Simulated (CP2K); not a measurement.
# SO (sulfur oxide): UPade/SZV-MOLOPT-SR-GTH (core potential)

What is the energy change on altering one bond length of SO (sulfur oxide) at UPade/SZV-MOLOPT-SR-GTH (core potential)? 

Program for the calculation: CP2K 2026.2.

10 further runs of the same task are left out: 8 that didn't finish, 2 set aside as unsound or not needed.

**Experimental background.**

Sulphur monoxide is a diatomic radical with a X ³Σ⁻ ground state. The ground-state values below come from millimetre-wave to terahertz rotational spectroscopy of the gas at room temperature, the radical being made in a DC discharge [1]. Their uncertainties are one standard deviation.

The rotational constant B of the ground vibrational level is 21523.55568 ± 0.00026 MHz for ³²S¹⁶O, 21102.73094 ± 0.00043 MHz for ³⁴S¹⁶O, 20677.80826 ± 0.00076 MHz for ³²S¹⁷O and 19929.27860 ± 0.00042 MHz for ³²S¹⁸O [1]. Zero-point vibration places B for the main species roughly 0.4% below the equilibrium constant, a difference far larger than the experimental error.

The electron spin-spin constant λ, equal to half the zero-field splitting parameter D, is 158254.386 ± 0.008 MHz (about 5.3 cm⁻¹) in ³²S¹⁶O and 158236.11 ± 0.04 MHz in ³²S¹⁸O [1]. For ¹⁷O in ³²S¹⁷O, the hyperfine structure gives a Fermi contact constant b_F of −39.784 ± 0.017 MHz, a dipolar constant c of 95.359 ± 0.030 MHz and a quadrupole coupling eQq of −3.737 ± 0.078 MHz [1].

Excited states of ³²S¹⁶O were measured by Fourier-transform ultraviolet absorption in a microwave discharge seeded with SO₂ [2]. The term energies of single vibrational levels, counted from the minimum of the ground-state potential, are 39491.262 ± 0.027 cm⁻¹ for A ³Π (v=2), 44954.26 ± 0.16 cm⁻¹ for B ³Σ⁻ (v=5) and 45420.583 ± 0.079 cm⁻¹ for C ³Π (v=1) [2]. They are therefore neither equilibrium term energies nor transition energies from the lowest level. The rotational constants of the same levels are 0.56824 ± 0.00010, 0.4738 ± 0.0005 and 0.56302 ± 0.00024 cm⁻¹ respectively [2].

The spin-orbit constant is 155.416 ± 0.016 cm⁻¹ in A (v=2) and −181.858 ± 0.092 cm⁻¹ in C (v=1), while λ is 3.051 ± 0.012 cm⁻¹ in B (v=8) [2]. The constants given for the B and C levels are deperturbed: the effect of interactions between levels has been removed through a model [2].

Morse potentials give equilibrium bond lengths of 1.77526 ± 0.00005 Å for the B state, valid up to v=14, and 1.65708 ± 0.00006 Å for the C state, valid up to v=4 [2]. Both lengths depend on the assumed form of the curve.

A further absorption band has been tentatively assigned to a ¹Π upper state. Under that assumption the state has an equilibrium term energy of 55397 ± 5 cm⁻¹, a harmonic wavenumber of 1321 ± 5 cm⁻¹ and an equilibrium rotational constant of 0.766 ± 0.010 cm⁻¹ [2]. These three constants stand or fall with the assignment.

Sources

[1] "Rare isotopic species of sulphur monoxide: the rotational spectrum in the THz region" (2015, arXiv:1509.06566)
[2] "Ultraviolet photoabsorption in the $B\,{}^3{\Sigma}^- - X\,{}^3{\Sigma}^-$ and $C\,{}^3{\Pi} - X\,{}^3{\Sigma}^-$ band systems of SO sulphur isotopologues" (2023, arXiv:2301.05230)

This is context; the session makes no direct comparison.

## (1) Starting point

SO has 2 atoms, charge 0, and is taken as a triplet. As SMILES, `O=S`. The bond length is the measured one.

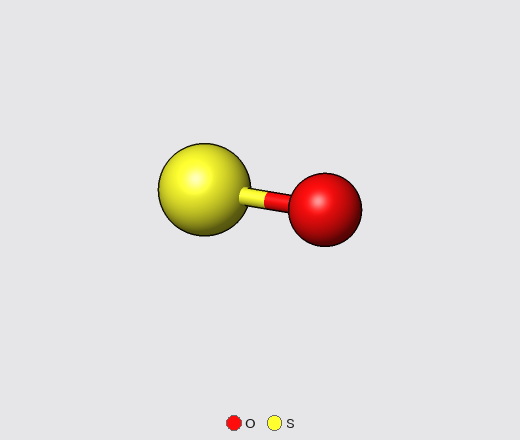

The structure, seen from a chosen angle (oxygen red, sulfur yellow).

## (2) The energy at UPade/SZV-MOLOPT-SR-GTH (core potential)

The input, calc.inp:

```
&GLOBAL
    PROJECT_NAME calc
    RUN_TYPE ENERGY
    PRINT_LEVEL MEDIUM
&END GLOBAL
&FORCE_EVAL
    METHOD QS
    &DFT
        BASIS_SET_FILE_NAME BASIS_MOLOPT
        POTENTIAL_FILE_NAME GTH_POTENTIALS
        MULTIPLICITY 3
        LSD T
        &QS
            METHOD GPW
            EPS_DEFAULT 1.0E-10
        &END QS
        ! real-space grids
        &MGRID
            CUTOFF 400
            REL_CUTOFF 50
            NGRIDS 4
        &END MGRID
        &POISSON
            PERIODIC NONE
            POISSON_SOLVER MULTIPOLE
        &END POISSON
        &SCF
            SCF_GUESS ATOMIC
            EPS_SCF 1.0E-06
            MAX_SCF 30
            &OT
                MINIMIZER DIIS
                PRECONDITIONER FULL_SINGLE_INVERSE
            &END OT
            &OUTER_SCF
                EPS_SCF 1.0E-06
                MAX_SCF 5
            &END OUTER_SCF
        &END SCF
        ! functional
        &XC
            &XC_FUNCTIONAL PADE
            &END XC_FUNCTIONAL
        &END XC
        &PRINT
            &MOMENTS
                PERIODIC F
                REFERENCE COM
                MAX_MOMENT 1
            &END MOMENTS
            &MO_CUBES
                NLUMO 5
                NHOMO -1
                WRITE_CUBE F
            &END MO_CUBES
            &HIRSHFELD OFF
            &END HIRSHFELD
        &END PRINT
    &END DFT
    &SUBSYS
        &CELL
            ABC 7 7 8.5
            PERIODIC NONE
        &END CELL
        &COORD
            O      3.500000     3.500000     3.509456
            S      3.500000     3.500000     4.990544
        &END COORD
        &KIND O
            BASIS_SET SZV-MOLOPT-SR-GTH-q6
            POTENTIAL GTH-PADE-q6
        &END KIND
        &KIND S
            BASIS_SET SZV-MOLOPT-SR-GTH-q6
            POTENTIAL GTH-PADE-q6
        &END KIND
    &END SUBSYS
&END FORCE_EVAL
```

On the command line:

```sh
OMP_NUM_THREADS=1 cp2k.psmp -i calc.inp > calc.out 2>&1
```

The program printed:

```text
CP2K| version string:                                       CP2K version 2026.2
[...]
 GLOBAL| Method name                                                        CP2K
[...]
 GLOBAL| Run type                                                         ENERGY
[...]
 DFT| Spin unrestricted (spin-polarized) Kohn-Sham calculation               UKS
 DFT| Multiplicity                                                             3
[...]
 DFT| Charge                                                                   0
[...]
 FUNCTIONAL| PADE:
 QS| Method:                                                                 GPW
[...]
 QS| Density cutoff [a.u.]:                                                200.0
[...]
 QS| Relative density cutoff [a.u.]:                                        25.0
[...]
                             - Atoms:                                          2
[...]
                             - Spherical basis functions:                      8
[...]
 Number of electrons:                                                          7
[...]
     1 OT DIIS     0.80E-01    0.2     0.23762838       -25.5996302547 -2.56E+01
[...]
    19 OT DIIS     0.80E-01    0.3     0.00000080       -25.9498406182 -2.84E-11
  *** SCF run converged in    19 steps ***
[...]
  Overlap energy of the core charge distribution:               0.00000012141111
  Self energy of the core charge distribution:                -65.19149620879419
  Core Hamiltonian energy:                                     18.23139104810575
  Hartree energy:                                              26.77407692884755
  Exchange-correlation energy:                                 -5.76381250774503
  Total energy:                                               -25.94984061817480
[...]
                     Mulliken Population Analysis
 #  Atom  Element  Kind  Atomic population (alpha,beta) Net charge  Spin moment
       1     O        1         3.655508     2.895062    -0.550571     0.760446
       2     S        2         3.344492     2.104938     0.550571     1.239554
 # Total charge and spin        7.000000     5.000000     0.000000     2.000000
[...]
  Dipole moment [Debye]
    X= -0.3293805E-06 Y=  0.2138842E-06 Z=  0.2678254E+01  Total=      2.6782540
[...]
 HOMO - LUMO gap [eV] :    5.702476
 ENERGY| Total FORCE_EVAL ( QS ) energy [hartree]            -25.949840618174804
[...]
```

It took 6 s on 1 thread of Arm Neoverse V2, shared host; peak memory 0.45 GiB.

## (3) The distorted shape at the same level

The input, job.inp:

```
&GLOBAL
  PROJECT job
  RUN_TYPE ENERGY
  PRINT_LEVEL MEDIUM
&END GLOBAL

&FORCE_EVAL
  METHOD QS
  &DFT
    BASIS_SET_FILE_NAME BASIS_MOLOPT
    POTENTIAL_FILE_NAME GTH_POTENTIALS
    MULTIPLICITY 3
    SPIN_POLARIZED T
    &QS
      METHOD GPW
      EPS_DEFAULT 1.0E-10
    &END QS
    ! plane-wave cutoff in Ry
    &MGRID
      CUTOFF 400
      REL_CUTOFF 50
      NGRIDS 4
    &END MGRID
    ! isolated system
    &POISSON
      PERIODIC NONE
      POISSON_SOLVER MULTIPOLE
    &END POISSON
    ! SCF settings
    &SCF
      SCF_GUESS ATOMIC
      EPS_SCF 1.0E-06
      MAX_SCF 40
      &OT
        MINIMIZER DIIS
        PRECONDITIONER FULL_SINGLE_INVERSE
      &END OT
      &OUTER_SCF
        EPS_SCF 1.0E-06
        MAX_SCF 8
      &END OUTER_SCF
    &END SCF
    ! functional
    &XC
      &XC_FUNCTIONAL PADE
      &END XC_FUNCTIONAL
    &END XC
    &PRINT
      &MOMENTS
        PERIODIC F
        REFERENCE COM
        MAX_MOMENT 1
      &END MOMENTS
      &MO_CUBES
        NLUMO 3
        NHOMO -1
        WRITE_CUBE F
      &END MO_CUBES
      &HIRSHFELD OFF
      &END HIRSHFELD
    &END PRINT
  &END DFT
  ! atoms, cell and kinds
  &SUBSYS
    &CELL
      ABC 7 7 9.7
      PERIODIC NONE
    &END CELL
    &COORD
      SCALED T
      O    0.50000000   0.50000000   0.36257732
      S    0.50000000   0.50000000   0.63742268
    &END COORD
    &KIND O
      BASIS_SET SZV-MOLOPT-SR-GTH-q6
      POTENTIAL GTH-PADE-q6
    &END KIND
    &KIND S
      BASIS_SET SZV-MOLOPT-SR-GTH-q6
      POTENTIAL GTH-PADE-q6
    &END KIND
  &END SUBSYS
&END FORCE_EVAL
```

On the command line:

```sh
OMP_NUM_THREADS=1 cp2k.psmp -i job.inp -o job.out
```

The program printed:

```text
CP2K| version string:                                       CP2K version 2026.2
[...]
 GLOBAL| Method name                                                        CP2K
[...]
 GLOBAL| Run type                                                         ENERGY
[...]
 DFT| Spin unrestricted (spin-polarized) Kohn-Sham calculation               UKS
 DFT| Multiplicity                                                             3
[...]
 DFT| Charge                                                                   0
[...]
 FUNCTIONAL| PADE:
 QS| Method:                                                                 GPW
[...]
 QS| Density cutoff [a.u.]:                                                200.0
[...]
 QS| Relative density cutoff [a.u.]:                                        25.0
[...]
                             - Atoms:                                          2
[...]
                             - Spherical basis functions:                      8
[...]
 Number of electrons:                                                          7
[...]
     1 OT DIIS     0.80E-01    0.2     0.26552594       -25.4408985045 -2.54E+01
[...]
    30 OT DIIS     0.80E-01    0.3     0.00000095       -25.8000277992 -1.09E-10
  *** SCF run converged in    30 steps ***
[...]
  Overlap energy of the core charge distribution:               0.00000000000000
  Self energy of the core charge distribution:                -65.19149620879419
  Core Hamiltonian energy:                                     17.96944126240703
  Hartree energy:                                              26.98794912688837
  Exchange-correlation energy:                                 -5.56592197970070
  Total energy:                                               -25.80002779919949
[...]
                     Mulliken Population Analysis
 #  Atom  Element  Kind  Atomic population (alpha,beta) Net charge  Spin moment
       1     O        1         3.321043     3.030993    -0.352036     0.290049
       2     S        2         3.678957     1.969007     0.352036     1.709951
 # Total charge and spin        7.000000     5.000000     0.000000     2.000000
[...]
  Dipole moment [Debye]
    X=  0.1948674E-05 Y= -0.3776780E-07 Z=  0.4194289E+01  Total=      4.1942890
[...]
 HOMO - LUMO gap [eV] :    0.587472
 ENERGY| Total FORCE_EVAL ( QS ) energy [hartree]            -25.800027799199491
[...]
```

Wall time 22 s (1 thread of Arm Neoverse V2, shared host); peak memory 0.48 GiB.

## (4) Outcome

Level: UPade/SZV-MOLOPT-SR-GTH (core potential).

| quantity | value |
| --- | --- |
| first shape: total energy | -25.94984 Eh |
| first shape: dipole moment | 2.68 D |
| first shape: HOMO energy (highest over α and β) | -3.21 eV |
| first shape: LUMO energy (lowest over α and β) | -1.49 eV |
| first shape: ⟨S²⟩ | 2.000 |
| distorted shape: total energy | -25.80003 Eh |
| distorted shape: dipole moment | 4.19 D |
| distorted shape: HOMO energy (highest over α and β) | -3.95 eV |
| distorted shape: LUMO energy (lowest over α and β) | -3.72 eV |
| distorted shape: ⟨S²⟩ | 2.173 |
| energy change with the O1–S2 bond stretched from 1.481 to 2.666 Å | 4.077 eV |

With the O1–S2 bond stretched from 1.481 to 2.666 Å the energy rises by 4.08 eV (393 kJ/mol). The first shape isn't relaxed at this level, so the change isn't measured from a minimum. The minimal basis adds a large error of its own. ⟨S²⟩ (distorted shape) is 2.17 where a pure triplet has 2.00: the reference is spin-contaminated.
